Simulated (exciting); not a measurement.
# Hf L₃-edge absorption of HfS2, all-electron BSE, part 2 of 3

Aim: the Hf L₃ absorption edge of HfS2 with the electron–hole interaction treated explicitly, and what each term of the kernel does.

exciting sodium; X-ray absorption, core-level Bethe-Salpeter equation, exchange and statically screened direct term, Tamm-Dancoff, all-electron LAPW+lo LDA.

So far. Step 3 (A richer basis for the empty states): Against the first ground state the total energy moves by -14 meV an atom and the gap by 0.00 eV.

### Step 4. Screening, kernels and BSE for Hf atom 1

The absorber has 6 S at 2.54 Å (octahedral, site symmetry -3m).

Input file input.xml:

```
<input>
  <title>HfS2</title>
  <structure speciespath="." autormt="false" epslat="1.0e-5">
    <crystal>
      <basevect>6.8779684845 0.0000000000 0.0000000000</basevect>
      <basevect>-3.4389842423 5.9564954340 0.0000000000</basevect>
      <basevect>0.0000000000 0.0000000000 11.4433545968</basevect>
    </crystal>
    <species speciesfile="Hf.xml" rmt="2.300">
      <atom coord="0.0000000000 0.0000000000 0.0000000000"/>
    </species>
    <species speciesfile="S.xml" rmt="2.300">
      <atom coord="0.3333333333 0.6666666667 0.2360479500"/>
      <atom coord="0.6666666667 0.3333333333 0.7639520500"/>
    </species>
  </structure>
  <groundstate do="skip" xctype="LDA_PW" ngridk="5 5 2" rgkmax="7" gmaxvr="14" nempty="8" swidth="0.001" maxscl="100" epsengy="1e-5"/>
  <xs xstype="BSE" ngridk="5 5 2" ngridq="5 5 2" vkloff="0.097 0.273 0.493" rgkmax="7" nempty="34" gqmax="3" lmaxapwwf="5" lmaxemat="3" broad="0.08820" tevout="true">
    <energywindow intv="346.607 348.224" points="439"/>
    <screening screentype="full" nempty="56"/>
    <BSE xas="true" xasspecies="1" xasatom="1" xasedge="L3" bsetype="singlet" nstlxas="1 30"/>
    <qpointset>
      <qpoint>0 0 0</qpoint>
    </qpointset>
    <plan>
      <doonly task="xsgeneigvec"/>
      <doonly task="writepmatxs"/>
      <doonly task="scrgeneigvec"/>
      <doonly task="scrwritepmat"/>
      <doonly task="screen"/>
      <doonly task="scrcoulint"/>
    </plan>
  </xs>
</input>
```

Input file input.xml for the exchange start (cutoff and plan only):

```
  gqmax="2"
  <plan>
    <doonly task="exccoulint"/>
  </plan>
```

Input file input.xml for the last start (plan only):

```
  <plan>
    <doonly task="bse"/>
  </plan>
```

On the command line:

```
> OMP_NUM_THREADS=1 mpirun -n 2 exciting
> OMP_NUM_THREADS=1 mpirun -n 2 exciting
> OMP_NUM_THREADS=2 exciting
```

Numbers of over 12 decimals in the logs are rounded to 6 here.

The program printed:

```text
| EXCITING SODIUM started for task xsgeneigvec ( 301)                          =
One-shot GS runs for BSE calculations
One-shot GS runs for k+qmt/2 grids
Info(xsgeneigvec): Generating eigenvectors for Q-point      1
Info(xsgeneigvec): Generation of eigenvectors finished
| EXCITING SODIUM started for task writepmatxs ( 320)                          =
Info(writepmatxs): Momentum matrix elements finished
| EXCITING SODIUM started for task scrgeneigvec ( 401)                         =
One-shot GS runs for BSE calculations
One-shot GS runs for k+qmt/2 grids
Info(xsgeneigvec): Generating eigenvectors for Q-point      1
Using screening GS parameters.
Info(xsgeneigvec): Generation of eigenvectors finished
| EXCITING SODIUM started for task scrwritepmat ( 420)                         =
Info(writepmatxs): Momentum matrix elements finished
Info(scrwritepmat): Momentum matrix elements for screening finished
| EXCITING SODIUM started for task screen ( 430)                               =
Info(screenlauncher): Calculating screening for unshifted q-grid.
Info(screenlauncher): Number of q points:      10
Info(screenlauncher): lowest (partially)  unoccupied state:     20
Info(screenlauncher): highest (partially) occupied state  :     19
Info(screenlauncher): number of occupied states considered:   19
Info(screenlauncher): number of unoccupied states considered:   57
Info(screenlauncher): Starting loop over q-points
Info(screenlauncher): Screening for unshifted q-grid finished
Info(screenlauncher): Screening finished
| EXCITING SODIUM started for task scrcoulint ( 440)                           =
Info(scrcoulintlauncher): Setting up screened Coulomb interaction matrix W.
Info(scrcoulintlauncher): Using momentum transfer vectors from list :   1 to  1
Info(scrcoulintlauncher): Calculating screened Coulomb interaction matrix W
Info(scrcoulintlauncher): Momentum transfer list index: iqmt=  1
Info(scrcoulintlauncher): Momentum transfer: vqmtl=   0.000   0.000   0.000
Info(scrcoulintlauncher): Calculating RR block of W
Info(scrcoulint): Inspecting occupations...
Info(setranges_modxs): Number of non-reduced k-points:       50
Info(setranges_modxs): Number of states considered:       54
Info(setranges_modxs): Number of (partially) occupied states:       46
Info(setranges_modxs): Highest (partially) occupied states:       19
Info(setranges_modxs): Number of (partially) unoccupied states:       35
Info(setranges_modxs): Lowest (partially) unoccupied states:       20
Info(scrcoulint): Selecting transitions...
Info(select_transitions): Inspecting transitions in the  band interval:
  lowest occupied state:   7
  highest occupied state:  10
  lowest unoccupied state:  20
  highest unoccupied state:  49
  Opening gap with a scissor of:      0.000/H      0.000/eV
Info(select_transitions): Number of participating transitions:    6000
Info(scrcoulint): Size of file SCCLI will be about     0.273585 GB
Info(scrcoulint): Using q-grid
Info(scrcoulint): Number of reduced q-points:     10
Info(scrcoulint): Number of non-reduced q-points:     50
Info(scrcoulint): Calculating W(G1,G2,qr) fourier coefficients
Info(scrcoulint): Calculating W matrix elements
Info(scrcoulintlauncher): Screened coulomb interaction finished for iqmt=   1
| EXCITING SODIUM started for task exccoulint ( 441)                           =
Info(exccoulintlauncher): Setting up exchange interaction matrix V.
Info(exccoulintlauncher): Using momentum transfer vectors from list :   1 to  1
Info(exccoulintlauncher):Calculating exchange interaction matrix V
Info(exccoulintlauncher): Momentum transfer list index: iqmt=  1
Info(exccoulintlauncher): Momentum transfer: vqmtl=   0.000   0.000   0.000
Info(exccoulintlauncher): Calculating RR block of V
Info(exccoulint): Inspecting occupations...
Info(setranges_modxs): Number of non-reduced k-points:       50
Info(setranges_modxs): Number of states considered:       54
Info(setranges_modxs): Number of (partially) occupied states:       46
Info(setranges_modxs): Highest (partially) occupied states:       19
Info(setranges_modxs): Number of (partially) unoccupied states:       35
Info(setranges_modxs): Lowest (partially) unoccupied states:       20
Info(exccoulint): Selecting transitions...
Info(select_transitions): Inspecting transitions in the  band interval:
  lowest occupied state:   7
  highest occupied state:  10
  lowest unoccupied state:  20
  highest unoccupied state:  49
  Opening gap with a scissor of:      0.000/H      0.000/eV
Info(select_transitions): Number of participating transitions:    6000
Info(exccoulint): Size of file EXCLI will be about     0.273585 GB
Info(exccoulint): Generating plane wave matrix elements for momentum transfer iqmt=   1
  Timing (in seconds)	   :    1420.270
Info(exccoulint): Generating V matrix elements
Info(exccoulint): Zeroing Coulomb potential at G+qmt index:  1
Info(exccoulintlauncher): Exchange interaction finished for iqmt=   1
| EXCITING SODIUM started for task bse ( 445)                                  =
Info(bselauncher): Init time:    1.469254
Info(bselauncher): Setting up and diagonalizing BSE Hamiltonian.
Info(bselauncher): Using momentum transfer vectors from list :   1 to  1
Info(bselauncher): Distributing qmt-points over   1 processes.
Info(bselauncher): BSE type: singlet
Info(bselauncher): Momentum transfer list index: iqmt=  1
Info(bselauncher): Momentum transfer: vqmtl=   0.000   0.000   0.000
Info(bse): Inspecting occupations...
Info(setranges_modxs): Number of non-reduced k-points:       50
Info(setranges_modxs): Number of states considered:       54
Info(setranges_modxs): Number of (partially) occupied states:       46
Info(setranges_modxs): Highest (partially) occupied states:       19
Info(setranges_modxs): Number of (partially) unoccupied states:       35
Info(setranges_modxs): Lowest (partially) unoccupied states:       20
Info(select_transitions): Inspecting transitions in the  band interval:
  lowest occupied state:   7
  highest occupied state:  10
  lowest unoccupied state:  20
  highest unoccupied state:  49
  Opening gap with a scissor of:      0.000/H      0.000/eV
Info(select_transitions): Number of participating transitions:    6000
Info(bse): Selecting transitions...
Info(bse):bsegap (eV):  9443.697860
Info(bse): Assembling BSE matrix
  RR/RA blocks of global BSE-Hamiltonian:
  Size of the Hamiltonian:    6000
  Number of k-points:      50
  Distributing matrix to   1 processes
  Local matrix shape   6000 x  6000
Info(bse): max local RAM needed for BSE matrices ~     0.536442 GB
Info(setup_bse_block): Setting up RR part of hamiltonian
Info(setup_bse_block): Singlet spin state
Info(bse): Diagonalizing RR Hamiltonian (TDA)
Info(bse): Invoking Lapack routine ZHEEVR
      6000 eigen solutions found in the interval:
         i1=       1 i2=    6000
Info(bse): Writing excition energies and oscillator strengths to text file.
Info(makespectrum_dist): Making spectrum using formula for coupling with time reversed AR basis.
Info(makespectrum_dist): Using formalism for vanishing momentum transfer.
Info(writederived): Writing quantities derived from the macroscopic dielectric function.
Info(bselauncher): Spectrum finished for iqmt=  1
Info(bselauncher): All done for BSE type singlet
```

It took 36 min on 2 MPI ranks of Intel Xeon Platinum 8488C (Sapphire Rapids), shared host.

Wall time by task: xsgeneigvec 6.8 s, writepmatxs 14 s, scrgeneigvec 3.7 s, scrwritepmat 3.7 s, screen 2.1 min, scrcoulint 6.1 min, exccoulint 24 min, bse 3.6 min.

The Hf L₃ spectrum of Hf atom 1 (energy from the Kohn–Sham onset, core level to the lowest empty state found on the meshes used, 9443.67 eV; the ground-state mesh sets it, and the shifted mesh has its lowest transition 0.03 eV above it; Im ε scaled to the maximum of the singlet run; cut below the end of the band set):

```csv
E (eV),isotropic,ε ⊥ c,ε ∥ c
-12.0,0.05,0.05,0.05
-11.0,0.06,0.06,0.06
-10.0,0.07,0.07,0.07
-9.0,0.09,0.09,0.09
-8.0,0.11,0.11,0.11
-7.0,0.14,0.14,0.14
-6.0,0.18,0.18,0.18
-5.0,0.24,0.24,0.24
-4.0,0.34,0.34,0.34
-3.0,0.49,0.49,0.50
-2.0,0.71,0.70,0.72
-1.0,0.91,0.91,0.92
0.0,1.00,1.00,0.98
1.0,0.99,1.00,0.97
2.0,0.93,0.93,0.93
3.0,0.79,0.78,0.81
4.0,0.63,0.62,0.64
5.0,0.51,0.51,0.51
6.0,0.43,0.44,0.43
7.0,0.39,0.40,0.39
8.0,0.38,0.39,0.38
9.0,0.38,0.39,0.38
10.0,0.37,0.38,0.37
11.0,0.35,0.35,0.35
12.0,0.32,0.32,0.31
13.0,0.29,0.29,0.29
14.0,0.27,0.27,0.27
15.0,0.26,0.26,0.26
16.0,0.25,0.25,0.26
17.0,0.24,0.24,0.25
18.0,0.23,0.23,0.23
19.0,0.22,0.22,0.22
20.0,0.21,0.21,0.21
21.0,0.20,0.20,0.20
```

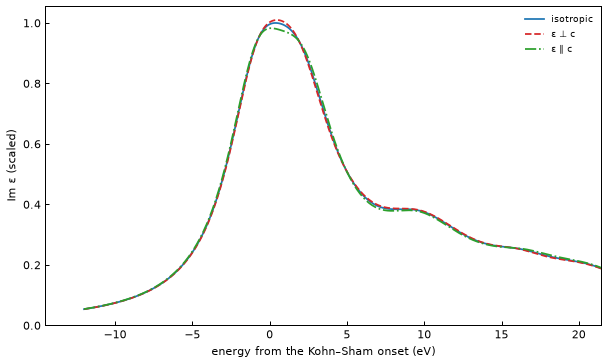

The Hf L₃ edge of Hf atom 1.

Maxima (height): 0.4 eV (1.00).

The Hamiltonian has 6000 rows. The lowest groups of eigenvalues and the brightest ones, on the scale above (the program counts from the shifted mesh's onset, 0.03 eV higher). Core spinors bring spin-forbidden partners, so dark means forbidden by spin or by symmetry, and the shifted mesh splits states that symmetry would keep together:

```csv
energy (eV),states within 10 meV,relative strength
-0.976,4,0.97
-0.922,4,1.00
-0.889,4,0.98
-0.236,4,0.032
-0.157,4,1.5e-4
-0.134,4,0.024
0.762,4,0.13
1.137,4,0.15
1.608,4,0.12
2.554,10,0.33
```

### Step 5. Independent particles

Edit input.xml of step 4 so:

```diff
@@ -20,3 +20,3 @@
     <screening screentype="full" nempty="56"/>
-    <BSE xas="true" xasspecies="1" xasatom="1" xasedge="L3" bsetype="singlet" nstlxas="1 30"/>
+    <BSE xas="true" xasspecies="1" xasatom="1" xasedge="L3" bsetype="IP" nstlxas="1 30"/>
     <qpointset>
@@ -25,8 +25,3 @@
     <plan>
-      <doonly task="xsgeneigvec"/>
-      <doonly task="writepmatxs"/>
-      <doonly task="scrgeneigvec"/>
-      <doonly task="scrwritepmat"/>
-      <doonly task="screen"/>
-      <doonly task="scrcoulint"/>
+      <doonly task="bse"/>
     </plan>
```

On the command line:

```
> OMP_NUM_THREADS=2 exciting
```

The program printed:

```text
| EXCITING SODIUM started for task bse ( 445)                                  =
Info(bselauncher): Init time:    1.423564
Info(bselauncher): Setting up and diagonalizing BSE Hamiltonian.
Info(bselauncher): Using momentum transfer vectors from list :   1 to  1
Info(bselauncher): Distributing qmt-points over   1 processes.
Info(bselauncher): BSE type: IP
Info(bselauncher): Momentum transfer list index: iqmt=  1
Info(bselauncher): Momentum transfer: vqmtl=   0.000   0.000   0.000
Info(bse): Inspecting occupations...
Info(setranges_modxs): Number of non-reduced k-points:       50
[...]
highest unoccupied state:  49
  Opening gap with a scissor of:      0.000/H      0.000/eV
Info(select_transitions): Number of participating transitions:    6000
Info(bse): Selecting transitions...
Info(bse):bsegap (eV):  9443.697860
Info(bse): IP requested, nothing much to do
Info(bse): Writing excition energies and oscillator strengths to text file.
Info(makespectrum_dist): Making spectrum using formula for coupling with time reversed AR basis.
Info(makespectrum_dist): Using formalism for vanishing momentum transfer.
Info(writederived): Writing quantities derived from the macroscopic dielectric function.
Info(bselauncher): Spectrum finished for iqmt=  1
Info(bselauncher): All done for BSE type IP
```

It took 3 s on 2 threads.

Maxima (height): 3.1 eV (0.86). Against the singlet run the r.m.s. difference is 43 %. Moving the earlier curve by +2.9 eV leaves 14 %. The highest maximum lies at 3.1 eV (0.86), against 0.4 eV (1.00).

### Step 6. Exchange alone

Edit input.xml of step 5 so:

```diff
@@ -20,3 +20,3 @@
     <screening screentype="full" nempty="56"/>
-    <BSE xas="true" xasspecies="1" xasatom="1" xasedge="L3" bsetype="IP" nstlxas="1 30"/>
+    <BSE xas="true" xasspecies="1" xasatom="1" xasedge="L3" bsetype="RPA" nstlxas="1 30"/>
     <qpointset>
```

On the command line:

```
> OMP_NUM_THREADS=2 exciting
```

The program printed:

```text
| EXCITING SODIUM started for task bse ( 445)                                  =
Info(bselauncher): Init time:    1.424103
Info(bselauncher): Setting up and diagonalizing BSE Hamiltonian.
Info(bselauncher): Using momentum transfer vectors from list :   1 to  1
Info(bselauncher): Distributing qmt-points over   1 processes.
Info(bselauncher): BSE type: RPA
Info(bselauncher): Momentum transfer list index: iqmt=  1
Info(bselauncher): Momentum transfer: vqmtl=   0.000   0.000   0.000
Info(bse): Inspecting occupations...
Info(setranges_modxs): Number of non-reduced k-points:       50
[...]
Info(setup_bse_block): Setting up RR part of hamiltonian
Info(setup_bse_block): Using RPA approximation
Info(bse): Diagonalizing RR Hamiltonian (TDA)
Info(bse): Invoking Lapack routine ZHEEVR
      6000 eigen solutions found in the interval:
         i1=       1 i2=    6000
Info(bse): Writing excition energies and oscillator strengths to text file.
Info(makespectrum_dist): Making spectrum using formula for coupling with time reversed AR basis.
Info(makespectrum_dist): Using formalism for vanishing momentum transfer.
Info(writederived): Writing quantities derived from the macroscopic dielectric function.
Info(bselauncher): Spectrum finished for iqmt=  1
Info(bselauncher): All done for BSE type RPA
```

The job ended after 3.6 min (2 threads).

Maxima (height): 3.1 eV (0.86). The spectrum is that of the independent-particle run within 1 %.

### Step 7. Local-field cutoff

Changed against the first singlet run: cutoff of the screened term (bohr⁻¹) from 3 to 1.5 and cutoff of the exchange term (bohr⁻¹) from 2 to 1.5.

Edit input.xml of step 6 so:

```diff
@@ -17,6 +17,6 @@
   <groundstate do="skip" xctype="LDA_PW" ngridk="5 5 2" rgkmax="7" gmaxvr="14" nempty="8" swidth="0.001" maxscl="100" epsengy="1e-5"/>
-  <xs xstype="BSE" ngridk="5 5 2" ngridq="5 5 2" vkloff="0.097 0.273 0.493" rgkmax="7" nempty="34" gqmax="3" lmaxapwwf="5" lmaxemat="3" broad="0.08820" tevout="true">
+  <xs xstype="BSE" ngridk="5 5 2" ngridq="5 5 2" vkloff="0.097 0.273 0.493" rgkmax="7" nempty="34" gqmax="1.5" lmaxapwwf="5" lmaxemat="3" broad="0.08820" tevout="true">
     <energywindow intv="346.607 348.224" points="439"/>
     <screening screentype="full" nempty="56"/>
-    <BSE xas="true" xasspecies="1" xasatom="1" xasedge="L3" bsetype="RPA" nstlxas="1 30"/>
+    <BSE xas="true" xasspecies="1" xasatom="1" xasedge="L3" bsetype="singlet" nstlxas="1 30"/>
     <qpointset>
@@ -25,3 +25,6 @@
     <plan>
-      <doonly task="bse"/>
+      <doonly task="xsgeneigvec"/>
+      <doonly task="screen"/>
+      <doonly task="scrcoulint"/>
+      <doonly task="exccoulint"/>
     </plan>
```

On the command line:

```
> OMP_NUM_THREADS=1 mpirun -n 2 exciting
```

The program printed:

```text
| EXCITING SODIUM started for task xsgeneigvec ( 301)                          =
One-shot GS runs for BSE calculations
One-shot GS runs for k+qmt/2 grids
Info(xsgeneigvec): Generating eigenvectors for Q-point      1
Info(xsgeneigvec): Generation of eigenvectors finished
| EXCITING SODIUM started for task screen ( 430)                               =
Info(screenlauncher): Calculating screening for unshifted q-grid.
Info(screenlauncher): Number of q points:      10
Info(screenlauncher): lowest (partially)  unoccupied state:     20
Info(screenlauncher): highest (partially) occupied state  :     19
Info(screenlauncher): number of occupied states considered:   19
Info(screenlauncher): number of unoccupied states considered:   57
Info(screenlauncher): Starting loop over q-points
Info(screenlauncher): Screening for unshifted q-grid finished
Info(screenlauncher): Screening finished
| EXCITING SODIUM started for task scrcoulint ( 440)                           =
Info(scrcoulintlauncher): Setting up screened Coulomb interaction matrix W.
Info(scrcoulintlauncher): Using momentum transfer vectors from list :   1 to  1
Info(scrcoulintlauncher): Calculating screened Coulomb interaction matrix W
Info(scrcoulintlauncher): Momentum transfer list index: iqmt=  1
Info(scrcoulintlauncher): Momentum transfer: vqmtl=   0.000   0.000   0.000
Info(scrcoulintlauncher): Calculating RR block of W
Info(scrcoulint): Inspecting occupations...
Info(setranges_modxs): Number of non-reduced k-points:       50
Info(setranges_modxs): Number of states considered:       54
Info(setranges_modxs): Number of (partially) occupied states:       46
Info(setranges_modxs): Highest (partially) occupied states:       19
Info(setranges_modxs): Number of (partially) unoccupied states:       35
Info(setranges_modxs): Lowest (partially) unoccupied states:       20
Info(scrcoulint): Selecting transitions...
Info(select_transitions): Inspecting transitions in the  band interval:
  lowest occupied state:   7
  highest occupied state:  10
  lowest unoccupied state:  20
  highest unoccupied state:  49
  Opening gap with a scissor of:      0.000/H      0.000/eV
Info(select_transitions): Number of participating transitions:    6000
Info(scrcoulint): Size of file SCCLI will be about     0.273585 GB
Info(scrcoulint): Using q-grid
Info(scrcoulint): Number of reduced q-points:     10
Info(scrcoulint): Number of non-reduced q-points:     50
Info(scrcoulint): Calculating W(G1,G2,qr) fourier coefficients
Info(scrcoulint): Calculating W matrix elements
Info(scrcoulintlauncher): Screened coulomb interaction finished for iqmt=   1
| EXCITING SODIUM started for task exccoulint ( 441)                           =
Info(exccoulintlauncher): Setting up exchange interaction matrix V.
Info(exccoulintlauncher): Using momentum transfer vectors from list :   1 to  1
Info(exccoulintlauncher):Calculating exchange interaction matrix V
Info(exccoulintlauncher): Momentum transfer list index: iqmt=  1
Info(exccoulintlauncher): Momentum transfer: vqmtl=   0.000   0.000   0.000
Info(exccoulintlauncher): Calculating RR block of V
Info(exccoulint): Inspecting occupations...
Info(setranges_modxs): Number of non-reduced k-points:       50
Info(setranges_modxs): Number of states considered:       54
Info(setranges_modxs): Number of (partially) occupied states:       46
Info(setranges_modxs): Highest (partially) occupied states:       19
Info(setranges_modxs): Number of (partially) unoccupied states:       35
Info(setranges_modxs): Lowest (partially) unoccupied states:       20
Info(exccoulint): Selecting transitions...
Info(select_transitions): Inspecting transitions in the  band interval:
  lowest occupied state:   7
  highest occupied state:  10
  lowest unoccupied state:  20
  highest unoccupied state:  49
  Opening gap with a scissor of:      0.000/H      0.000/eV
Info(select_transitions): Number of participating transitions:    6000
Info(exccoulint): Size of file EXCLI will be about     0.273585 GB
```

It took 9 min on 2 MPI ranks.

The run was cut off at its time limit.

(Continued in part 3 of 3.)

[Banner, clock and machine lines of the logs are left out without a mark of their own.]

[Logs are printed without paths, hosts, clocks, repeated set-up lines and the standing remarks that a program may print on its own settings, such as how far it seeks lower states.]

[Hosts, paths, dates, database ids (printed as entryN), source tags and the programs' standing remarks are cut or masked in the printed files.]
